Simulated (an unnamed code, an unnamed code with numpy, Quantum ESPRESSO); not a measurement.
# LiHF2: band edges in two programs, part 4 of 5

Aim: do two plane-wave programs agree on the gap, masses and deformation potentials of LiHF2?

Quantum ESPRESSO 7.5 and the unnamed code; DFT LDA, scalar-relativistic, plane waves, GBRV ultrasoft pseudopotentials (the session's first sound run).

So far, hole density-of-states mass at 300 K (m_e): step 5 (transport from the interpolated bands, Quantum ESPRESSO) 12.8.

## 7. Zone-centre phonons and dielectric response, Quantum ESPRESSO (continued)

Normalised displacements of the dynamical-matrix file; no sum rule. Modes at Γ, with each element's share of the kinetic energy (negative means imaginary):

| mode | frequency (cm⁻¹) | symmetry | Li % | H % | F % |
| --- | --- | --- | --- | --- | --- |
| 1 | -15.6 | E_u L_3' I | 15 | 2 | 83 |
| 2 | -15.6 | E_u L_3' I | 15 | 2 | 83 |
| 3 | -13.3 | A_2u L_2' I | 15 | 2 | 83 |
| 4 | 171.5 | E_g L_3 R | 0 | 0 | 100 |
| 5 | 171.5 | E_g L_3 R | 0 | 0 | 100 |
| 6 | 342.6 | E_u L_3' I | 85 | 0 | 15 |
| 7 | 342.6 | E_u L_3' I | 85 | 0 | 15 |
| 8 | 387.2 | A_2u L_2' I | 83 | 0 | 16 |
| 9 | 687.9 | A_1g L_1 R | 0 | 0 | 100 |
| 10 | 1098.7 | E_u L_3' I | 0 | 97 | 3 |
| 11 | 1098.7 | E_u L_3' I | 0 | 97 | 3 |
| 12 | 2019.2 | A_2u L_2' I | 1 | 97 | 1 |

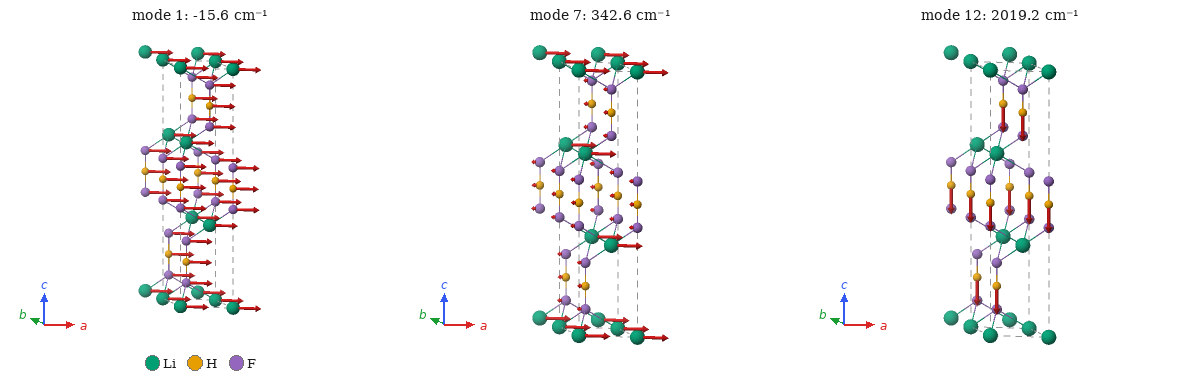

Displacement patterns of modes 1, 7 and 12 at Γ; arrows are exaggerated. Bonds to atoms that aren't drawn are left out. 1×2×1 conventional cells are drawn. Some periodic images of atoms are drawn too.

## 8. Modes, infrared intensities and the static constant, Quantum ESPRESSO

The dynamical matrix is diagonalised with the sum rule, and the modes' dipoles give the ionic part of the static constant.

Contents of dynmat.in:

```
&INPUT
  fildyn = 'g.dyn'
  asr    = 'simple'
  fileig = 'dynmat.eig'
  lperm  = .true.
/
```

Started as:

```
> dynmat.x -in dynmat.in > dynmat.out
```

Numbers of over 12 decimals in the logs are rounded to 6 here.

The log of the run:

```text
[banner, memory and clock lines left out]
Program DYNMAT v.7.5

     Reading Dynamical Matrix from file g.dyn
     ...Force constants read
     ...epsilon and Z* read
     A direction for q was not specified:TO-LO splitting will be absent

     Polarizability (A^3 units)
     multiply by 0.752240 for Clausius-Mossotti correction
         2.218816   -0.000000    0.000000
         0.000000    2.218816   -0.000000
        -0.000000   -0.000000    2.930932

     IR activities are in (D/A)^2/amu units

# mode   [cm-1]    [THz]      IR
    1     -0.00   -0.0000    0.0000
    2     -0.00   -0.0000    0.0000
    3      0.00    0.0000    0.0000
    4    172.13    5.1604    0.0000
    5    172.13    5.1604    0.0000
    6    343.17   10.2878    4.3355
    7    343.17   10.2878    4.3355
    8    387.51   11.6172   11.0564
    9    688.00   20.6257    0.0000
   10   1098.81   32.9414    4.4509
   11   1098.81   32.9414    4.4509
   12   2019.16   60.5327   86.0507

Electronic dielectric permittivity tensor (relative, adimensional)
         1.892597   -0.000000    0.000000
         0.000000    1.892597   -0.000000
        -0.000000   -0.000000    2.179071

 ... with zone-center polar mode contributions
         4.657957    0.000000   -0.000000
         0.000000    4.657957   -0.000000
        -0.000000   -0.000000    8.647396

6 [cm-1]
 (  0.880898   0.000000    -0.366215   0.000000    -0.000000   0.000000   )
 ( -0.166389   0.000000     0.069173   0.000000    -0.000000   0.000000   )
 ( -0.156479   0.000000     0.065053   0.000000    -0.000000   0.000000   )
 ( -0.156479   0.000000     0.065053   0.000000    -0.000000   0.000000   )
     freq (    8) =      11.617204 [THz] =     387.508211 [cm-1]
 ( -0.000000   0.000000    -0.000000   0.000000     0.951197   0.000000   )
 ( -0.000000   0.000000     0.000000   0.000000     0.177593   0.000000   )
 (  0.000000   0.000000     0.000000   0.000000    -0.178445   0.000000   )
 ( -0.000000   0.000000     0.000000   0.000000    -0.178445   0.000000   )
     freq (    9) =      20.625671 [THz] =     687.998321 [cm-1]
 (  0.000000  -0.000000    -0.000000   0.000000     0.000000   0.000000   )
 ( -0.000000   0.000000     0.000000  -0.000000     0.000000  -0.000000   )
 (  0.000000   0.000000    -0.000000   0.000000    -0.707107   0.000000   )
 ( -0.000000   0.000000     0.000000   0.000000     0.707107   0.000000   )
     freq (   10) =      32.941374 [THz] =    1098.805962 [cm-1]
 (  0.000036   0.000000     0.001386   0.000000    -0.000000   0.000000   )
 (  0.026027   0.000000     0.998944   0.000000     0.000000   0.000000   )
 ( -0.000697   0.000000    -0.026754   0.000000     0.000000   0.000000   )
 ( -0.000697   0.000000    -0.026754   0.000000     0.000000   0.000000   )
     freq (   11) =      32.941374 [THz] =    1098.805962 [cm-1]
 (  0.001386   0.000000    -0.000036   0.000000    -0.000000   0.000000   )
 (  0.998944   0.000000    -0.026027   0.000000     0.000000   0.000000   )
 ( -0.026754   0.000000     0.000697   0.000000    -0.000000   0.000000   )
 ( -0.026754   0.000000     0.000697   0.000000     0.000000   0.000000   )
     freq (   12) =      60.532748 [THz] =    2019.155115 [cm-1]
 ( -0.000000   0.000000    -0.000000   0.000000     0.045715   0.000000   )
 ( -0.000000   0.000000    -0.000000   0.000000    -0.998625   0.000000   )
 (  0.000000   0.000000     0.000000   0.000000     0.018142   0.000000   )
 (  0.000000   0.000000     0.000000   0.000000     0.018142   0.000000   )
 **************************************************************************
```

Unit eigenvectors of the mass-weighted matrix after the sum rule; no LO-TO term. Modes at Γ, with each element's share of the kinetic energy:

| mode | frequency (cm⁻¹) | symmetry | Li % | H % | F % |
| --- | --- | --- | --- | --- | --- |
| 1 | 0.0 | E_u L_3' I | 15 | 2 | 83 |
| 2 | 0.0 | E_u L_3' I | 15 | 2 | 83 |
| 3 | 0.0 | A_2u L_2' I | 15 | 2 | 83 |
| 4 | 172.1 | E_g L_3 R | 0 | 0 | 100 |
| 5 | 172.1 | E_g L_3 R | 0 | 0 | 100 |
| 6 | 343.2 | E_u L_3' I | 85 | 0 | 15 |
| 7 | 343.2 | E_u L_3' I | 85 | 0 | 15 |
| 8 | 387.5 | A_2u L_2' I | 83 | 0 | 16 |
| 9 | 688.0 | A_1g L_1 R | 0 | 0 | 100 |
| 10 | 1098.8 | E_u L_3' I | 0 | 97 | 3 |
| 11 | 1098.8 | E_u L_3' I | 0 | 97 | 3 |
| 12 | 2019.2 | A_2u L_2' I | 1 | 97 | 1 |

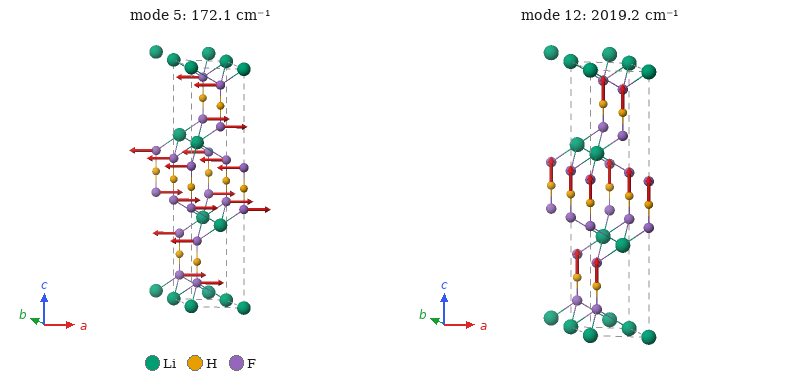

Displacement patterns of modes 5 and 12 at Γ; arrows are exaggerated. Bonds to atoms that aren't drawn are left out. 1×2×1 conventional cells are drawn. Some periodic images of atoms are drawn too.

Each mode apart, no LO-TO term. Infrared lines, with heights relative to the strongest:

| position (cm⁻¹) | lines merged | label | IR intensity, relative |
| --- | --- | --- | --- |
| 172 | 2 | E_g L_3 R | 0.0 |
| 343 | 2 | E_u L_3' I | 10 |
| 388 | 1 | A_2u L_2' I | 13 |
| 688 | 1 | A_1g L_1 R | 0.0 |
| 1099 | 2 | E_u L_3' I | 10 |
| 2019 | 1 | A_2u L_2' I | 100 |

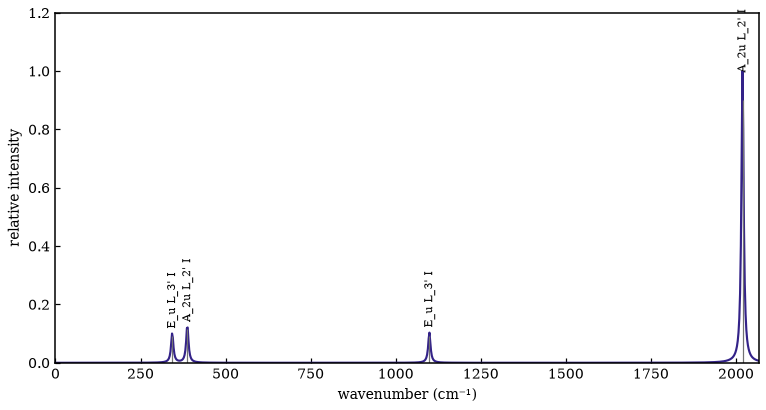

The infrared spectrum, broadened with Lorentzians of width 8 cm⁻¹; bars mark the lines.

ε₀ (ions relaxed, fixed cell):

```
4.66 0.00 0.00
0.00 4.66 0.00
0.00 0.00 8.65
```

## 9. Bands over the whole zone, the unnamed code

This step: DFT LDA, scalar-relativistic, plane waves, PAW (unnamed code).

Contents of input.yaml:

```yaml
crystal:
  lattice:
    - [1.4415446583, 0.8322761967, 4.339390717]
    - [-1.4415446583, 0.8322761967, 4.339390717]
    - [0.0, -1.6645523928, 4.3393907171]
  atoms:
    - { symbol: Li, position: [0.0, 0.0, 0.0] }
    - { symbol: H, position: [0.5, 0.5, 0.5] }
    - { symbol: F, position: [0.4126545193, 0.4126545193, 0.4126545193] }
    - { symbol: F, position: [0.5873454807, 0.5873454807, 0.5873454807] }
kpoints:
  mp_grid: { grid: [9, 9, 9] }
  band_path:
    path:
      - [[0.0, 0.0, 0.0], [0.5, 0.5, 0.5], [0.80880962, 0.19119038, 0.5]]
      - [[0.5, -0.19119038, 0.19119038], [0.5, 0.0, 0.0], [0.0, 0.0, 0.0], [0.34559519, -0.34559519, 0.0]]
      - [[0.65440481, 0.0, 0.34559519], [0.5, 0.0, 0.5], [0.0, 0.0, 0.0]]
    npoints: 8
hamiltonian:
  xc: lda
scf:
  occupations: { method: gaussian, width: 0.01 }
  n_extra_bands: 10
output:
  eigenvalues: true
  boltztrap: { nscf_kmesh: [12, 12, 12] }
checkpoint:
  read: start.run
  write: ck
  compress: false
  write_wavefunctions: false
  write_every: 100000
```

Started as:

```
> dft run input.yaml --threads 4 --pin off --max-ram 9216MiB --backend cpu --events-out ev --progress --plain --runs-dir out
```

The log of the run:

```text
Warning: checkpoint.read: basis.fft_grid_basis: the saved state records [[1, -1, 0], [0, 1, 0], [0, -1, 1]]; without it this run's FFT boxes would lie on [[1, 0, -1], [0, 1, -1], [0, 0, 1]]; this run lays them on the saved basis, on which the saved density and orbitals are stored
scf.n_extra_bands = 10 over 9 filled bands (N_el = 18.0): the run solves 19 bands
Engine: dft, aarch64-unknown-linux-gnu
Pseudopotentials: kind: paw
[...]
--- Band table (eV; the first three rows and the last of 85) ---
  k-point 0: bands = [... 5 lower, -1.1959, -1.1261, -1.0203, -1.0203, 7.4450, 12.1750, 16.3752, 17.8721, ... 6 higher]
  k-point 1: bands = [... 5 lower, -1.2636, -1.2553, -1.0651, -1.0620, 7.8310, 12.5994, 16.2278, 17.6343, ... 6 higher]
  k-point 2: bands = [... 5 lower, -1.6924, -1.3943, -1.1862, -1.1698, 8.7612, 13.6593, 15.5891, 17.3175, ... 6 higher]
  k-point 84: bands = [... 5 lower, -1.7061, -1.4702, -0.9636, -0.8354, 8.6865, 12.0871, 15.1374, 18.4729, ... 6 higher]
[key lines of the parts left out:]
SCF converged after 2 iterations
Free energy (F): -1808.778612 eV
Fermi energy:    3.319765 eV
```

Run time: 1.6 s. Hardware: 4 threads; peak memory 0.31 GiB.

This step gave:

```
free energy                         : -1808.7786 eV
energy per atom                     : -452.1947 eV
gap on the ground-state mesh        : 8.250 eV
direct gap on the ground-state mesh : 8.465 eV
```

The electronic bands at the labelled points (eV, zero at the Fermi level of the run; v1 is the highest filled band, c1 the lowest empty one):

| point | v4 | v3 | v2 | v1 | c1 |
| --- | --- | --- | --- | --- | --- |
| Γ | -4.52 | -4.45 | -4.34 | -4.34 | 4.12 |
| T | -4.72 | -4.72 | -4.12 | -4.12 | 4.98 |
| H2 | -6.16 | -5.81 | -5.14 | -4.73 | 9.85 |
| jump to H0 | -6.16 | -5.81 | -5.14 | -4.73 | 9.85 |
| L | -5.80 | -4.95 | -4.76 | -4.71 | 7.61 |
| Γ | -4.52 | -4.45 | -4.34 | -4.34 | 4.12 |
| S0 | -6.07 | -5.51 | -5.48 | -4.67 | 10.11 |
| jump to S2 | -6.07 | -5.51 | -5.48 | -4.67 | 10.11 |
| F | -5.86 | -5.38 | -5.31 | -4.29 | 9.45 |
| Γ | -4.52 | -4.45 | -4.34 | -4.34 | 4.12 |

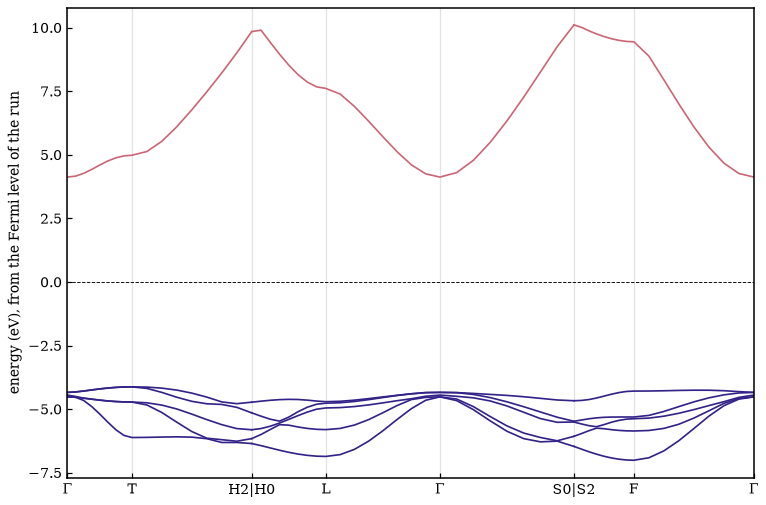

Electronic bands along the path; lines of filled and empty bands in two colours.

The path shows an indirect gap of 8.25 eV (valence top at T, conduction bottom at Γ). The least direct gap is 8.46 eV.

## 10. Effective masses, the unnamed code

input.yaml, the sections that differ from step 9:

```yaml
kpoints:
  mp_grid: { grid: [9, 9, 9] }
output:
  eigenvalues: true
  eigenstates:
    kpoints:
      - [0.0, 0.0, 0.0]
      - [0.001835432, -0.001835432, 0.0]
      - [0.001059687, 0.001059687, -0.002119374]
      - [0.005525084, 0.005525084, 0.005525084]
      - [0.002047158, -0.000548534, -0.001498624]
      - [0.000548534, -0.002047158, 0.001498624]
      - [0.00520467, 0.002608978, 0.003906824]
      - [-0.002608978, -0.00520467, -0.003906824]
      [... 151 more points cut here ...]
# crystal, hamiltonian, scf, checkpoint: as in step 9
```

The log of the run:

```text
[...]
Crystal: 4 atoms, lattice volume = 31.237 Å³
Basis set: ecut = 420 eV, 615 PW (Γ), FFT grids on a1−a2, a2, −a2+a3
Bands: 19, of which v1, the nominal top of the filled ones, is band 9 counted from 1 (8 counted from 0)
Symmetry: 12 space group operations
[...]
k-points: 85 of 729
[...]
--- Band table (eV; the first three rows and the last of 85) ---
  k-point 0: bands = [... 5 lower, -1.1959, -1.1261, -1.0203, -1.0203, 7.4450, 12.1750, 16.3752, 17.8721, ... 6 higher]
  k-point 1: bands = [... 5 lower, -1.2636, -1.2553, -1.0651, -1.0620, 7.8310, 12.5994, 16.2278, 17.6343, ... 6 higher]
  k-point 2: bands = [... 5 lower, -1.6924, -1.3943, -1.1862, -1.1698, 8.7612, 13.6593, 15.5891, 17.3175, ... 6 higher]
  k-point 84: bands = [... 5 lower, -1.7061, -1.4702, -0.9636, -0.8354, 8.6865, 12.0871, 15.1374, 18.4729, ... 6 higher]
[key lines of the parts left out:]
SCF converged after 2 iterations
Free energy (F): -1808.778612 eV
Fermi energy:    3.319765 eV
```

The job ended after 1.4 s (4 threads; peak memory 0.3 GiB).

This step gave:

```
gap                             : 8.247 eV
least direct gap at the extrema : 8.465 eV
```

Principal masses from central differences at 0.008 and 0.03 1/Å; none where several bands meet, where no mass tensor could be fitted or where the gap at the point is too small for a parabola. Band extrema:

| band | point | k1 | k2 | k3 | valleys in the zone | degeneracy | E - E_VBM (eV) | direct gap there (eV) | m1 (m_e) | m2 (m_e) | m3 (m_e) | DOS mass of one valley (m_e) | conductivity mass (m_e) | non-parabolicity (1/eV) |
| --- | --- | --- | --- | --- | --- | --- | --- | --- | --- | --- | --- | --- | --- | --- |
| conduction | Γ | 0 | 0 | 0 | 1 | 1 | 8.247 | 8.465 | 0.753 | 0.753 | 0.811 | 0.772 | 0.771 | - |
| valence | (0.38,0.44,0.44) | 0.3784 | 0.4432 | 0.4432 | 6 | 1 | 0 | 9.204 | 1.87 | 3.8 | 33.7 | 6.21 | 3.63 | - |
| valence | T | -0.5 | -0.5 | -0.5 | 1 | 2 | -0.0012 | 9.106 | - | - | - | - | - | - |

Cartesian directions of the cell. Directional masses, by row:

| band | point | branch from the edge | offset from the edge (eV) | m along 100 (m_e) | m along 010 (m_e) | m along 001 (m_e) | m along 110 (m_e) | m along 101 (m_e) | m along 011 (m_e) | m along 111 (m_e) |
| --- | --- | --- | --- | --- | --- | --- | --- | --- | --- | --- |
| conduction | Γ | 1 | 0 | 0.754 | 0.754 | 0.814 | 0.754 | 0.78 | 0.781 | 0.77 |
| valence | (0.38,0.44,0.44) | 1 | 0 | 4.74 | 2.34 | 5.26 | 7.64 | 9.43 | 3.94 | 18.6 |
| valence | (0.38,0.44,0.44) | 2 | 0.0886 | 2.31 | 4.3 | 5.44 | 1.98 | 2.24 | 3.46 | 1.84 |
| valence | T | 1 | 0 | 12 | 12 | 5.65 | 12 | 14.7 | 4.14 | - |
| valence | T | 2 | 0 | 1.71 | 1.71 | 5.65 | 1.71 | 2.26 | 3.71 | 1.79 |

The refined gap is 8.247 eV, 4 meV under the value on the ground-state mesh, which misses an extremum.

## 11. Transport from the interpolated bands, the unnamed code

This step: DFT LDA, scalar-relativistic, plane waves, PAW (unnamed code with numpy post-processing).

Numbers from this step:

```
hole density-of-states mass at 300 K     : 12.9 m_e, all valleys
electron density-of-states mass at 300 K : 0.767 m_e, all valleys; rough where light
gap used                                 : 8.247 eV
```

Mean of the diagonal. The Seebeck coefficient by n-type doping:

| n-type doping (cm^-3) | 300 K (μV/K) | 600 K (μV/K) | 900 K (μV/K) |
| --- | --- | --- | --- |
| 1.0e17 | -655 | -746 | -801 |
| 1.0e18 | -457 | -548 | -603 |
| 3.0e18 | -364 | -454 | -508 |
| 1.0e19 | -263 | -351 | -405 |
| 3.0e19 | -177 | -260 | -313 |
| 1.0e20 | -98.4 | -167 | -215 |
| 3.0e20 | -51.9 | -98.5 | -137 |
| 1.0e21 | -24.9 | -49.5 | -72.8 |

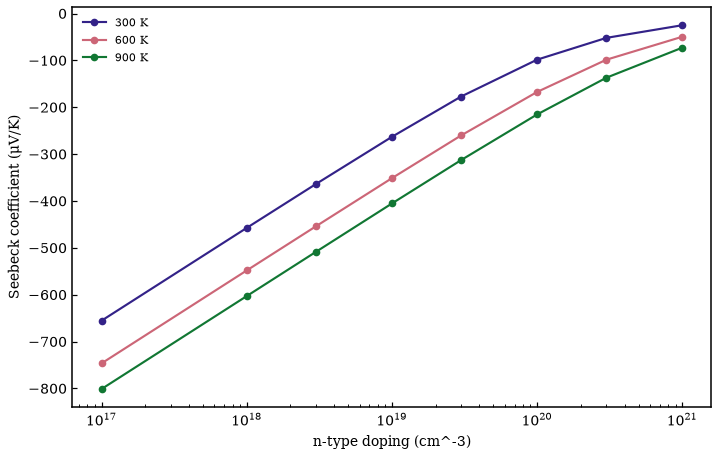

Seebeck coefficient against n-type doping.

Mean of the diagonal. Table of Seebeck coefficient by p-type doping:

| p-type doping (cm^-3) | 300 K (μV/K) | 600 K (μV/K) | 900 K (μV/K) |
| --- | --- | --- | --- |
| 1.0e17 | 996 | 1080 | 1126 |
| 1.0e18 | 798 | 882 | 928 |
| 3.0e18 | 703 | 787 | 833 |
| 1.0e19 | 599 | 683 | 729 |
| 3.0e19 | 505 | 588 | 634 |
| 1.0e20 | 401 | 485 | 531 |
| 3.0e20 | 308 | 391 | 436 |
| 1.0e21 | 209 | 289 | 334 |

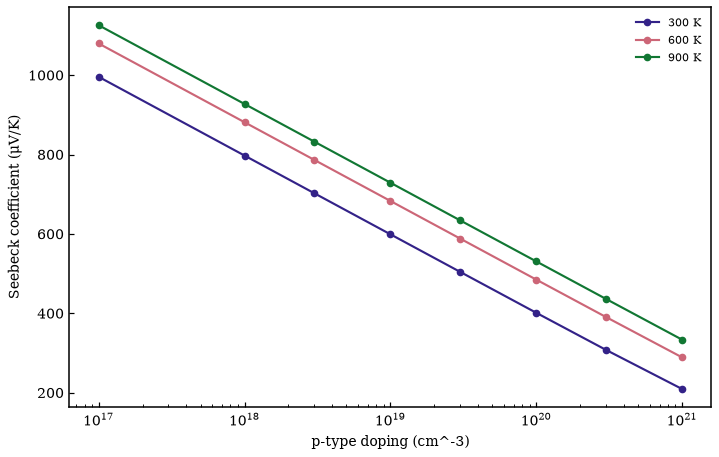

Seebeck coefficient, plotted against p-type doping.

Settings: bands on 12×12×12 points, 1086 star functions (5 a point), sums on 81×81×81; no shift of the gap.

The thermal density-of-states mass of electrons, 0.77 mₑ, agrees with 0.77 mₑ from the curvature and the valley count.

[end of part 4 of 5]

[Launcher and loader lines and one remark on files are left out of these logs.]

[Logs are printed without paths, hosts, clocks, repeated set-up lines and the standing remarks that a program may print on its own settings, such as how far it seeks lower states.]

[Hosts, paths, dates, database ids (printed as entryN), source tags and the programs' standing remarks are cut or masked in the printed files.]
